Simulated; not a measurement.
# BiSe (Fm-3m): a soft mode frozen in, part 2 of 3

Which phase does BiSe (Fm-3m) fall into along its unstable mode, and how much energy does it gain?

DFT PBEsol, scalar-relativistic, plane waves, PAW; PAW set soft_1.

So far, highest frequency on the path or at a solved wavevector (cm⁻¹): step 2 (the dispersion) 134. Also lowest frequency on the path (cm⁻¹): step 2 -43.6.

## Step 6: Relaxing from the distorted cell

Starting from the lowest point found, all atoms and the cell are let go, so that strain and other modes of the same symmetry can join in.

input.yaml

```yaml
crystal:
  lattice:
    - [0.0, -3.0302887857, -3.0302887857]
    - [0.0, 3.0302887857, -3.0302887857]
    - [6.0605775713, 0.0, 0.0]
  atoms:
    - { symbol: Bi, position: [0.5078457617, 0.5, 0.5] }
    - { symbol: Bi, position: [-0.0078457617, 0.0, 0.0] }
    - { symbol: Se, position: [0.4673315131, 0.5, 0.0] }
    - { symbol: Se, position: [0.0326684869, 0.0, 0.5] }
kpoints:
  mp_grid: { grid: [10, 10, 8] }
hamiltonian:
  xc: pbesol
  pseudopotentials: { kind: paw, paw: { folder: soft_1 }, xc_functional: pbe }
scf:
  occupations: { method: methfessel_paxton, width: 0.2 }
output:
  forces: true
  stress: true
  eigenvalues: true
relax:
  adjacent_minimum: "off"
  f_tol: 0.002
  max_steps: 120
  cell: { stress_tol: 0.03 }
```

Launch:

```bash
$ dft run input.yaml --threads 4 --pin off --max-ram 10240MiB --backend cpu --events-out ev --progress --plain --runs-dir out
```

Numbers of over 12 decimals in the logs are rounded to 6 here.

What it wrote:

```text
[...]
Crystal: 4 atoms, lattice volume = 111.304 Å³
Basis set: ecut = 420 eV, 2173 PW (Γ), exchange–correlation on 60×60×90 points (8 copies of the dense FFT grid, shifted against one another)
Bands: 38, of which v1, the nominal top of the filled ones, is band 31 counted from 1 (30 counted from 0)
Symmetry: 8 space group operations
[...]
k-points: 180 of 800
[...]
SCF iter   1: F=—  HF=-35338.407442 eV  |F-HF|=—  |Δ(HF+E_count)|=         —  Δρ=2.44e-2  dr2=9.28e-1  ethr=3.10e-3  ⟨swp⟩=7.8  Hψ=28478  notcnv=0
[...]
SCF iter   8: F=-35338.091579 eV  HF=-35338.091579 eV  |F-HF|=1.65e-8  |Δ(HF+E_count)|=   7.37e-7  S|Δr|=    0.00e0  Δρ=4.82e-6  dr2=3.43e-8  ethr=1.61e-10  ⟨swp⟩=6.9  Hψ=32526  notcnv=0
SCF 1 converged in 8 iterations: F = -35338.091579 eV  dr2 = 3.43e-8
[...]
relax step   1: F+E_penalty+E_count = -35338.09157937 eV  Δ(F+E_penalty+E_count) = +0.000e0 eV  max|allowed force component| = 6.080e-2 eV/Å  Δτ_max = 0.0000 Å  P = +0.125 GPa  Ω = 111.304 Å³  (8 SCF iters, dr2 threshold 1.00e-7 eV, accepted)
Crystal: 4 atoms, lattice volume = 111.455 Å³
Basis set: ecut = 420 eV, 2165 PW (Γ), exchange–correlation on 60×60×90 points (8 copies of the dense FFT grid, shifted against one another)
[...]
iter 1 solved again at ethr=2.61e-5 eV; its pass at ethr=3.10e-3 eV (dr2=1.62e-2 eV) is discarded
[...]
SCF iter   6: F=-35338.098587 eV  HF=-35338.098587 eV  |F-HF|=2.97e-8  |Δ(HF+E_count)|=   5.17e-7  S|Δr|=    0.00e0  Δρ=1.27e-5  dr2=1.94e-7  ethr=6.22e-10  ⟨swp⟩=6.0  Hψ=30687  notcnv=0
SCF 2 converged in 6 iterations: F = -35338.098587 eV  dr2 = 1.94e-7
relax step   2: F+E_penalty+E_count = -35338.09858680 eV  Δ(F+E_penalty+E_count) = -7.007e-3 eV  max|allowed force component| = 2.810e-2 eV/Å  Δτ_max = 0.0761 Å  P = -0.185 GPa  Ω = 111.455 Å³  energy of the carried Pulay correction = -1.176e-5 eV  (6 SCF iters, dr2 threshold 3.86e-7 eV, accepted)
Crystal: 4 atoms, lattice volume = 111.046 Å³
[...]
SCF iter   5: F=-35338.100258 eV  HF=-35338.100258 eV  |F-HF|=3.20e-8  |Δ(HF+E_count)|=   4.46e-7  S|Δr|=    0.00e0  Δρ=9.42e-6  dr2=1.27e-7  ethr=6.45e-10  ⟨swp⟩=4.2  Hψ=25131  notcnv=0
SCF 3 converged in 5 iterations: F = -35338.100258 eV  dr2 = 1.27e-7
relax step   3: F+E_penalty+E_count = -35338.10025783 eV  Δ(F+E_penalty+E_count) = -1.671e-3 eV  max|allowed force component| = 1.954e-2 eV/Å  Δτ_max = 0.0138 Å  P = +0.043 GPa  Ω = 111.046 Å³  energy of the carried Pulay correction = +2.018e-5 eV  (5 SCF iters, dr2 threshold 4.00e-7 eV, accepted)
[... from here on, the SCF cycles and remarks between the steps are left out ...]
relax step   4: F+E_penalty+E_count = -35338.10150027 eV  Δ(F+E_penalty+E_count) = -1.242e-3 eV  max|allowed force component| = 6.037e-3 eV/Å  Δτ_max = 0.0257 Å  P = +0.031 GPa  Ω = 111.086 Å³  energy of the carried Pulay correction = +1.708e-5 eV  (6 SCF iters, dr2 threshold 8.67e-8 eV, accepted)
relax step   5: F+E_penalty+E_count = -35338.10171600 eV  Δ(F+E_penalty+E_count) = -2.157e-4 eV  max|allowed force component| = 3.831e-3 eV/Å  Δτ_max = 0.0090 Å  P = +0.021 GPa  Ω = 111.098 Å³  energy of the carried Pulay correction = +1.608e-5 eV  (6 SCF iters, dr2 threshold 2.42e-8 eV, accepted)
relax step   6: F+E_penalty+E_count = -35338.10257408 eV  Δ(F+E_penalty+E_count) = -8.581e-4 eV  max|allowed force component| = 2.678e-3 eV/Å  Δτ_max = 0.0037 Å  P = -0.017 GPa  Ω = 111.123 Å³  energy of the carried Pulay correction = +1.417e-5 eV  (6 SCF iters, dr2 threshold 1.57e-8 eV, accepted)
relax step   7: F+E_penalty+E_count = -35338.10541927 eV  Δ(F+E_penalty+E_count) = -2.845e-3 eV  max|allowed force component| = 2.753e-3 eV/Å  Δτ_max = 0.0221 Å  P = -0.061 GPa  Ω = 111.115 Å³  energy of the carried Pulay correction = +1.476e-5 eV  (6 SCF iters, dr2 threshold 5.17e-8 eV, accepted)
relax step   8: F+E_penalty+E_count = -35338.10721990 eV  Δ(F+E_penalty+E_count) = -1.801e-3 eV  max|allowed force component| = 3.332e-2 eV/Å  Δτ_max = 0.0316 Å  P = -0.082 GPa  Ω = 110.949 Å³  energy of the carried Pulay correction = +2.778e-5 eV  (7 SCF iters, dr2 threshold 1.16e-7 eV, accepted)
relax step   9: F+E_penalty+E_count = -35338.11624771 eV  Δ(F+E_penalty+E_count) = -9.028e-3 eV  max|allowed force component| = 6.931e-2 eV/Å  Δτ_max = 0.0169 Å  P = -0.108 GPa  Ω = 110.400 Å³  energy of the carried Pulay correction = +7.086e-5 eV  (6 SCF iters, dr2 threshold 2.43e-7 eV, accepted)
relax step  10: F+E_penalty+E_count = -35338.12342700 eV  Δ(F+E_penalty+E_count) = -7.179e-3 eV  max|allowed force component| = 1.256e-1 eV/Å  Δτ_max = 0.0243 Å  P = -0.270 GPa  Ω = 109.593 Å³  energy of the carried Pulay correction = +1.345e-4 eV  (6 SCF iters, dr2 threshold 3.00e-7 eV, accepted)
relax step  11: F+E_penalty+E_count = -35338.10029487 eV  Δ(F+E_penalty+E_count) = +2.313e-2 eV  max|allowed force component| = 8.546e-2 eV/Å  Δτ_max = 0.0851 Å  P = -0.097 GPa  Ω = 107.557 Å³  energy of the carried Pulay correction = +2.973e-4 eV  (8 SCF iters, dr2 threshold 4.00e-7 eV, rejected (line search))
relax step  12: F+E_penalty+E_count = -35338.14245747 eV  Δ(F+E_penalty+E_count) = -1.903e-2 eV  max|allowed force component| = 9.326e-2 eV/Å  Δτ_max = 0.0927 Å  P = -0.068 GPa  Ω = 109.045 Å³  energy of the carried Pulay correction = +1.780e-4 eV  (11 SCF iters, accepted)
relax step  13: F+E_penalty+E_count = -35338.16228332 eV  Δ(F+E_penalty+E_count) = -1.983e-2 eV  max|allowed force component| = 6.162e-2 eV/Å  Δτ_max = 0.0961 Å  P = +0.001 GPa  Ω = 108.381 Å³  energy of the carried Pulay correction = +2.311e-4 eV  (7 SCF iters, dr2 threshold 4.00e-7 eV, accepted)
relax step  14: F+E_penalty+E_count = -35338.16733387 eV  Δ(F+E_penalty+E_count) = -5.051e-3 eV  max|allowed force component| = 3.358e-2 eV/Å  Δτ_max = 0.1426 Å  P = +0.201 GPa  Ω = 108.079 Å³  energy of the carried Pulay correction = +2.553e-4 eV  (7 SCF iters, dr2 threshold 3.80e-7 eV, accepted)
relax step  15: F+E_penalty+E_count = -35338.17033752 eV  Δ(F+E_penalty+E_count) = -3.004e-3 eV  max|allowed force component| = 1.334e-2 eV/Å  Δτ_max = 0.0639 Å  P = -0.234 GPa  Ω = 108.682 Å³  energy of the carried Pulay correction = +2.070e-4 eV  (7 SCF iters, dr2 threshold 4.00e-7 eV, accepted)
relax step  16: F+E_penalty+E_count = -35338.17124196 eV  Δ(F+E_penalty+E_count) = -9.044e-4 eV  max|allowed force component| = 1.781e-3 eV/Å  Δτ_max = 0.0157 Å  P = +0.035 GPa  Ω = 108.353 Å³  energy of the carried Pulay correction = +2.334e-4 eV  (5 SCF iters, dr2 threshold 4.00e-7 eV, accepted)
relax step  17: F+E_penalty+E_count = -35338.17125532 eV  Δ(F+E_penalty+E_count) = -1.336e-5 eV  max|allowed force component| = 1.943e-4 eV/Å  Δτ_max = 0.0022 Å  P = +0.002 GPa  Ω = 108.393 Å³  energy of the carried Pulay correction = +2.301e-4 eV  (5 SCF iters, dr2 threshold 7.31e-9 eV, accepted)
relax step  18: F+E_penalty+E_count = -35338.17184941 eV  Δ(F+E_penalty+E_count) = -5.941e-4 eV  max|allowed force component| = 1.966e-4 eV/Å  Δτ_max = 0.0000 Å  P = +0.014 GPa  Ω = 108.393 Å³  stress off target by 4.46e-2 GPa  SCF on the basis re-selected at this cell (its energy is not comparable with the rows above)  (8 SCF iters)
relax step  19: F+E_penalty+E_count = -35338.17185945 eV  Δ(F+E_penalty+E_count) = -1.004e-5 eV  max|allowed force component| = 1.311e-5 eV/Å  Δτ_max = 0.0001 Å  P = -0.001 GPa  Ω = 108.397 Å³  energy of the carried Pulay correction = -3.016e-7 eV  (5 SCF iters, dr2 threshold 4.97e-9 eV, accepted)
[...]
SCF iter   1: F=—  HF=-35338.171854 eV  |F-HF|=—  |Δ(HF+E_count)|=         —  Δρ=9.78e-7  dr2=7.31e-10  ethr=8.25e-8  ⟨swp⟩=3.0  Hψ=48356  notcnv=0
eigensolver tolerance schedule: the retry pair's looser diagonalisation over-reported the residual by 69950.94 of it (diagonalisation noise at an unbounded share of the residual, at the tolerance the schedule requests for it); recorded, not acted on — ethr = c·dr2/N_el stays at c = 1.0e-1
SCF iter   2: F=—  HF=-35338.171860 eV  |F-HF|=—  |Δ(HF+E_count)|=   6.08e-6  S|Δr|=    0.00e0  Δρ=6.24e-7  dr2=3.49e-10  ethr=1.18e-12  ⟨swp⟩=3.1  Hψ=17306  notcnv=0
[...]
SCF iter   5: F=-35338.171860 eV  HF=-35338.171860 eV  |F-HF|=0.00e0  |Δ(HF+E_count)|=  7.28e-12  S|Δr|=    0.00e0  Δρ=6.50e-8  dr2=2.95e-12  ethr=1.00e-12  ⟨swp⟩=5.5  Hψ=27511  notcnv=0
SCF 20 converged in 5 iterations: F = -35338.171860 eV  dr2 = 2.95e-12
relax step  20: F+E_penalty+E_count = -35338.17185969 eV  Δ(F+E_penalty+E_count) = -2.335e-7 eV  max|allowed force component| = 1.176e-5 eV/Å  Δτ_max = 0.0000 Å  P = -0.001 GPa  Ω = 108.397 Å³  stress off target by 2.16e-3 GPa  SCF on the basis re-selected at this cell (its energy is not comparable with the rows above)  (5 SCF iters)
[...]
SCF converged after 5 iterations
[...]
Free energy (F): -35338.171860 eV
[...]
Internal energy: -35338.169053 eV  (E = F + TS)
E sigma→0 (E₀):  -35338.171158 eV
Entropy (-TS):   -0.002806 eV (-0.702 meV/atom)
Fermi energy:    10.754859 eV
Step filling:    the computed levels leave a gap of 0.0049 eV = 0.0 smearing widths at the electron count; against every level under it full and every level over it empty, smearing changes F+E_penalty+E_count by -1.347 meV and its σ→0 estimate by -0.645 meV
[...]
--- Forces (eV/Å), atoms counted from 1 ---
  atom   1  Bi     0.00000000     0.00001176     0.00001176
  atom   2  Bi    -0.00000000    -0.00001176    -0.00001176
  atom   3  Se     0.00000000     0.00000928     0.00000928
  atom   4  Se    -0.00000000    -0.00000928    -0.00000928
  max |Σ_I F_I| component: 1.69e-21 eV/Å
--- Stress (GPa, compression-positive) ---
       -0.002159       0.000000       0.000000
        0.000000      -0.000183      -0.001539
        0.000000      -0.001539      -0.000183
  P = ⅓ Tr σ = -0.0008 GPa (-0.008 kbar)
--- Band table (eV; the first three rows and the last of 180) ---
  k-point 0: bands = [... 27 lower, 7.5026, 7.6860, 8.9950, 13.2964, 13.7062, 13.7501, 14.1091, 14.6110, ... 3 higher]
  k-point 1: bands = [... 27 lower, 7.7306, 7.7428, 8.9410, 12.5852, 13.6951, 13.8026, 14.0074, 14.6744, ... 3 higher]
  k-point 2: bands = [... 27 lower, 7.8600, 8.3370, 8.7880, 11.2507, 13.6996, 13.7971, 13.9807, 14.0268, ... 3 higher]
  k-point 179: bands = [... 27 lower, 5.1685, 8.8276, 8.8276, 10.7521, 10.7521, 13.1356, 13.1356, 14.5781, ... 3 higher]
--- Relaxed structure (18 steps of the walk, 17 accepted, 2 SCFs on fresh bases) ---
  F+E_penalty+E_count = -35338.17185969 eV   max|allowed force component| = 1.176e-5 eV/Å   (the final SCF, on the basis selected at the relaxed cell)
  cell:  # Å, volume = 108.3973 Å³
    - [0, -2.659155, -2.659155]
    - [0, 3.377015, -3.377015]
    - [6.035480, 0, 0]
  atoms:
    - { symbol: Bi, position: [0.500002, 0.500000, 0.5] }
    - { symbol: Bi, position: [-2.0362427908422282e-6, 5.724883932255002e-19, 0] }
    - { symbol: Se, position: [0.500002, 0.5, 0] }
    - { symbol: Se, position: [-1.8089136975677054e-6, -1.1449767864510005e-18, 0.5] }
```

It took 3.4 min on 4 threads of Arm Neoverse V2, shared host; peak memory 0.84 GiB; 13 min of CPU time.

The steps of the relaxation:

```
step  energy less that of the first step (eV)  largest force component (eV/Å)  pressure (GPa)  volume (Å³)
   1                                   0.0000                          0.0608            0.13       111.30
   2                                  -0.0070                          0.0281           -0.18       111.46
   3                                  -0.0087                          0.0195            0.04       111.05
   4                                  -0.0099                          0.0060            0.03       111.09
   5                                  -0.0101                          0.0038            0.02       111.10
   6                                  -0.0110                          0.0027           -0.02       111.12
   7                                  -0.0138                          0.0028           -0.06       111.12
   8                                  -0.0156                          0.0333           -0.08       110.95
   9                                  -0.0247                          0.0693           -0.11       110.40
  10                                  -0.0318                          0.1256           -0.27       109.59
  11                                  -0.0087                          0.0855           -0.10       107.56
  12                                  -0.0509                          0.0933           -0.07       109.05
  13                                  -0.0707                          0.0616            0.00       108.38
  14                                  -0.0758                          0.0336            0.20       108.08
  15                                  -0.0788                          0.0133           -0.23       108.68
  16                                  -0.0797                          0.0018            0.04       108.35
  17                                  -0.0797                          0.0002            0.00       108.39
 18*                                  -0.0803                          0.0002            0.01       108.39
  19                                  -0.0803                          0.0000            0.00       108.40
 20*                                  -0.0803                          0.0000            0.00       108.40
```

Relaxation steps marked * repeat the geometry before them on a plane-wave basis chosen anew for their cell, so energy and pressure can jump there. Relaxation step 11 was tried and not accepted.

The run keeps the 8 symmetry operations that it works with, so distortions that break them were not tested.

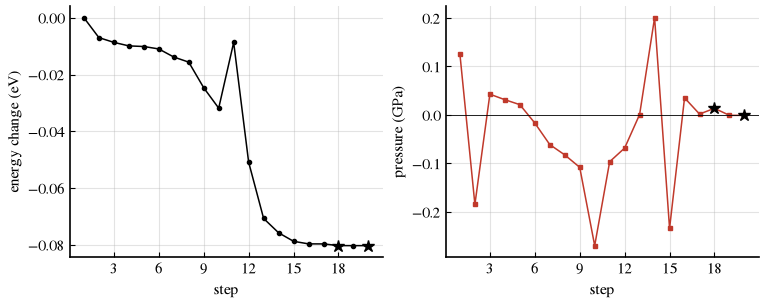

Energy and pressure along the relaxation. Stars mark steps on a basis chosen anew.

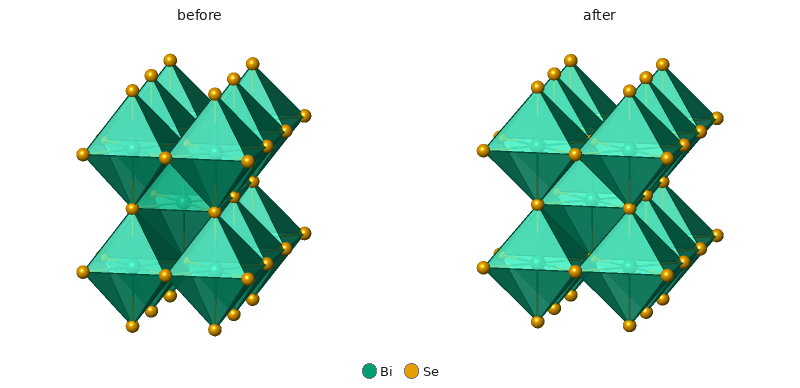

Before and after, at one scale.

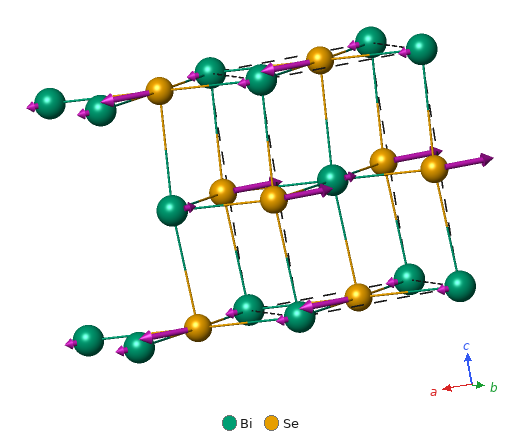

Displacements in the relaxation, exaggerated, measured against the changing cell; the longest in the cell stands for 0.12 Å. 2×1×1 cells are drawn. Some periodic images of atoms are drawn too.

```
     cell as run  before  after   change
           a (Å)   4.285  3.761  -12.2 %
           b (Å)   4.285  4.776  +11.4 %
           c (Å)   6.061  6.035   -0.4 %
volume (Å³/atom)   27.83  27.10   -2.6 %
```

The atoms that moved most (Å, as changes of fractional coordinates times the final cell):

```
atom     dx      dy      dz  length
 Se3  0.000  -0.087  -0.087   0.123
 Se4  0.000   0.087   0.087   0.123
 Bi1  0.000   0.021   0.021   0.029
 Bi2  0.000  -0.021  -0.021   0.029
```

Final coordinates:

```cif
data_structure
_symmetry_space_group_name_H-M 'P 1'
_symmetry_Int_Tables_number 1
_cell_length_a 3.7606
_cell_length_b 4.7758
_cell_length_c 6.0355
_cell_angle_alpha 90.000
_cell_angle_beta 90.000
_cell_angle_gamma 90.000
_cell_volume 108.40
loop_
_atom_site_label
_atom_site_type_symbol
_atom_site_fract_x
_atom_site_fract_y
_atom_site_fract_z
_atom_site_occupancy
Bi1 Bi 0.50000 0.50000 0.50000 1
Bi2 Bi 0.00000 0.00000 0.00000 1
Se3 Se 0.50000 0.50000 0.00000 1
Se4 Se 0.00000 0.00000 0.50000 1
```

Numbers from this step:

- pressure: -8.42e-4 GPa
- volume per atom: 27.10 Å³

The distorted start has space group Pmmn; the relaxation ends in Immm.

## Step 7: The new phase in its own primitive cell

The relaxed structure is symmetrised, reduced to its primitive cell and relaxed tightly, as its phonons need.

System of this step: BiSe (Immm). The structure is orthorhombic, space group Immm (No. 71). Conventional cell: a = 3.761 Å, b = 4.776 Å, c = 6.035 Å, α = 90.00°, β = 90.00°, γ = 90.00°. Bi has 6 Se at 3.02 to 3.04 Å nearest. Nearest to Se lie 6 Bi at 3.02 to 3.04 Å. Farther neighbours and most contacts between anions are not listed.

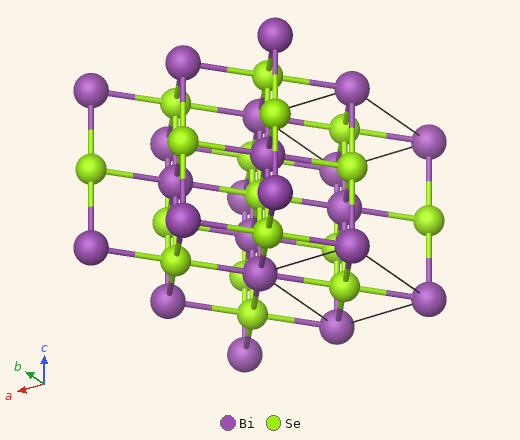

The cell of this step (bismuth purple, selenium green). 2×2×1 conventional cells are drawn. Some periodic images of atoms are drawn too.

input.yaml, the sections that differ from step 6:

```yaml
crystal:
  lattice:
    - [-1.8803065763, 2.3879105409, 3.017740189]
    - [1.8803065763, -2.3879105409, 3.017740189]
    - [1.8803065763, 2.3879105409, -3.017740189]
  atoms:
    - { symbol: Bi, position: [0.0, 0.0, 0.0] }
    - { symbol: Se, position: [0.5, 0.5, 0.0] }
kpoints:
  mp_grid: { grid: [14, 14, 14] }
relax:
  adjacent_minimum: "off"
  f_tol: 0.001
  max_steps: 60
  cell: { stress_tol: 0.01 }
# hamiltonian, scf, output: as in step 6
```

What it wrote:

```text
[...]
Crystal: 2 atoms, lattice volume = 54.199 Å³
Basis set: ecut = 420 eV, 1039 PW (Γ), exchange–correlation on 60×60×60 points (8 copies of the dense FFT grid, shifted against one another)
Bands: 20, of which v1, the nominal top of the filled ones, is band 16 counted from 1 (15 counted from 0)
Symmetry: 8 space group operations
[...]
k-points: 428 of 2744
[...]
k-point 427: bands = [... 12 lower, 4.2502, 5.1135, 7.6863, 13.7501, 14.7532, 15.2771, 15.3652, 21.4358]
--- Relaxed structure (4 steps of the walk, 4 accepted, 1 SCFs on fresh bases) ---
[...]
cell:  # Å, volume = 54.1820 Å³
    - [-1.881070, 2.388972, 3.014246]
    - [1.881070, -2.388972, 3.014246]
    - [1.881070, 2.388972, -3.014246]
  atoms:
    - { symbol: Bi, position: [0, 0, 0.0] }
    - { symbol: Se, position: [0.5, 0.5, 0.0] }
[key lines of the parts left out:]
SCF converged after 6 iterations
Free energy (F): -17669.087155 eV
Fermi energy:    10.787161 eV
P = ⅓ Tr σ = -0.0006 GPa (-0.006 kbar)
```

Wall time 26 s (4 threads); peak memory 0.68 GiB; 100 s of CPU time.

Step by step:

```
step  energy less that of the first step (eV)  largest force component (eV/Å)  pressure (GPa)  volume (Å³)
   1                                   0.0000                          0.0000           -0.02        54.20
   2                                   0.0000                          0.0000            0.02        54.17
   3                                   0.0000                          0.0000           -0.01        54.19
   4                                   0.0000                          0.0000            0.00        54.18
  5*                                   0.0000                          0.0000            0.00        54.18
```

Relaxation steps marked * repeat the geometry before them on a plane-wave basis chosen anew for their cell, so energy and pressure can jump there.

The run keeps the 8 symmetry operations that it works with, so distortions that break them were not tested.

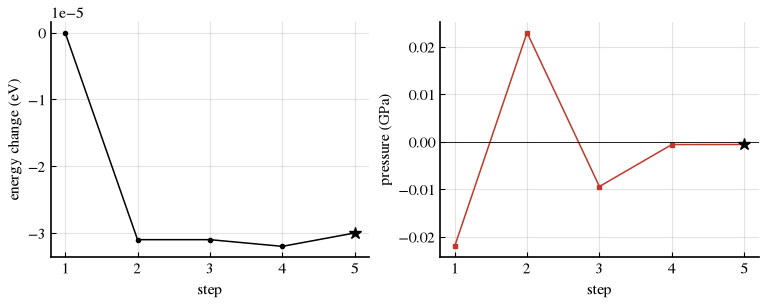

Energy and pressure along the relaxation. Stars mark steps on a basis chosen anew.

```
conventional cell, symmetrised  before  after  change
                         a (Å)   3.761  3.762  +0.0 %
                         b (Å)   4.776  4.778  +0.0 %
                         c (Å)   6.035  6.028  -0.1 %
              volume (Å³/atom)   27.10  27.09  -0.0 %
```

Final coordinates:

```xyz
2
Lattice="-1.8811 2.3890 3.0142 1.8811 -2.3890 3.0142 1.8811 2.3890 -3.0142" Properties=species:S:1:pos:R:3 pbc="T T T"
Bi    0.0000    0.0000    0.0000
Se    0.0000    0.0000    3.0142
```

This step gave:

| Item | Value |
| --- | --- |
| pressure | -5.74e-4 GPa |
| volume per atom | 27.09 Å³ |

The forces vanish by symmetry and the pressure is -0.001 GPa, within the tolerances set. The cell now holds 27.09 Å³/atom.

[end of part 2 of 3]

[Logs are printed without paths, hosts, clocks, repeated set-up lines and the standing remarks that a program may print on its own settings, such as how far it seeks lower states.]

[Hosts, paths, dates, database ids (printed as entryN), source tags and the programs' standing remarks are cut or masked in the printed files.]
